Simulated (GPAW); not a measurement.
Computed C K edges (GPAW, LDA, excited-electron core hole (neutral cell), supercells with 5.6 to 6.5 Å between holes, Gaussian full width 0.9 eV up to 4 eV, rising linearly to 3.5 eV at 25 eV, without spin-orbit coupling) of these absorbers are given in random order:
A. Sc3OsC4 (Immm): 1 C at 1.45 Å, 1 Os at 2.20 Å and 5 Sc at 2.34 to 2.41 Å (7-fold, site symmetry m)
B. ZnNi3C (Pm-3m): 6 Ni at 1.88 Å (octahedral, site symmetry m-3m)
C. Nb2CS2 (P-3m1): 6 Nb at 2.24 Å (octahedral, site symmetry -3m)

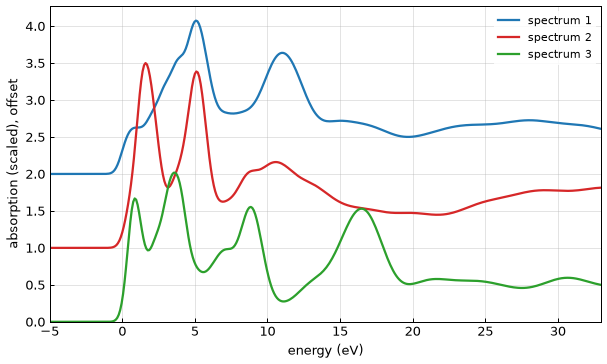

Energy from 279.4 eV of photon energy (total-energy differences, less 6.7 eV, the free-atom term for the hole's spin; none where the hole was spin-polarised); mean of 1 over the first 20 eV. In the free atom LDA prices this hole about 3 eV below PBE, which is itself good to a few eV.

Question: Which spectrum belongs to which crystal?

Spectrum 1 is A (rising edge 280.1 eV, maxima 5.0 eV (2.07) and 10.9 eV (1.64) above its zero). Spectrum 2 is C (rising edge 279.9 eV, maxima 1.6 eV (2.50) and 5.1 eV (2.39) above its zero). Spectrum 3 is B (rising edge 279.7 eV, maxima 0.6 eV (1.67) and 3.3 eV (2.02) above its zero). After the best relative shift (up to 4 eV allowed) the most alike pair, Nb2CS2 (P-3m1) and Sc3OsC4 (Immm), differs by 39 % r.m.s., the least alike, Nb2CS2 (P-3m1) and ZnNi3C (Pm-3m), by 49 %. Between 0 and 20 eV on the axis shown, these two part most near 5.2 eV, where Nb2CS2 (P-3m1) is higher by 1.7. The rising edges span 0.4 eV, lowest for ZnNi3C (Pm-3m).

The hole lies in one spin channel, while the script sums the empty states of both and takes the lower zero; where the two channels are split, this blurs and shifts the curve. The starting moments shrank to 0.00 μB or less, so this is hardly a magnetic state. Lifetime broadening is put in by hand, and intensities beyond about 20 eV depend on it. Meshes are coarse enough for small ripples in Sc3OsC4 (Immm) and Nb2CS2 (P-3m1). Some cells keep the holes under 6.5 Å apart, so shapes are probably not fully converged. The structures are entries of the Crystallography Open Database and the Materials Project (computed), used as given.

Measured cost of this study's runs, whether or not they are used above (GPAW, cutoff 430 eV), on shared hosts:

| run | level | formula | atoms | k-mesh | spectrum's k-mesh | empty bands | core hole | hardware | wall time |
| --- | --- | --- | --- | --- | --- | --- | --- | --- | --- |
| SCF | LDA | Nb2CS2 | 5 | 9×9×3 | – | – | – | 4 MPI ranks of AMD EPYC 9R45 (Zen 5) | 7.7 s |
| SCF | LDA | Nb2CS2 | 15 | 4×4×3 | – | – | – | 4 MPI ranks of AMD EPYC 9R45 (Zen 5) | 26 s |
| core-level spectrum | LDA | Nb2CS2 | 15 | 4×4×3 | 5×5×3 | 174 | XCH | 4 MPI ranks of AMD EPYC 9R45 (Zen 5) | 86 s |
| SCF | LDA, spin-polarised | ZnNi3C | 5 | 7×7×7 | – | – | – | 4 MPI ranks of Arm Neoverse V2 | 14 s |
| SCF | LDA, spin-polarised | ZnNi3C | 20 | 5×5×5 | – | – | – | 4 MPI ranks of Arm Neoverse V2 | 5.6 min |
| core-level spectrum | LDA, spin-polarised | ZnNi3C | 20 | 5×5×5 | 6×6×6 | 190 | XCH | 4 MPI ranks of Arm Neoverse V2 | 20 min |
| SCF | LDA | Sc3OsC4 | 8 | 8×8×8 | – | – | – | 4 MPI ranks of Intel Xeon Platinum 8488C (Sapphire Rapids) | 3 min |
| SCF | LDA | Sc3OsC4 | 16 | 4×3×4 | – | – | – | 4 MPI ranks of Intel Xeon Platinum 8488C (Sapphire Rapids) | 82 s |
| core-level spectrum | LDA | Sc3OsC4 | 16 | 4×3×4 | 4×4×4 | 152 | XCH | 4 MPI ranks of Intel Xeon Platinum 8488C (Sapphire Rapids) | 4.4 min |
| SCF | LDA | Sc3OsC4 | 16 | 3×3×3 | – | – | – | 4 MPI ranks of Intel Xeon Platinum 8488C (Sapphire Rapids) | 52 s |

[Hosts, paths, dates, database ids (printed as entryN), source tags and the programs' standing remarks are cut or masked in the printed files.]
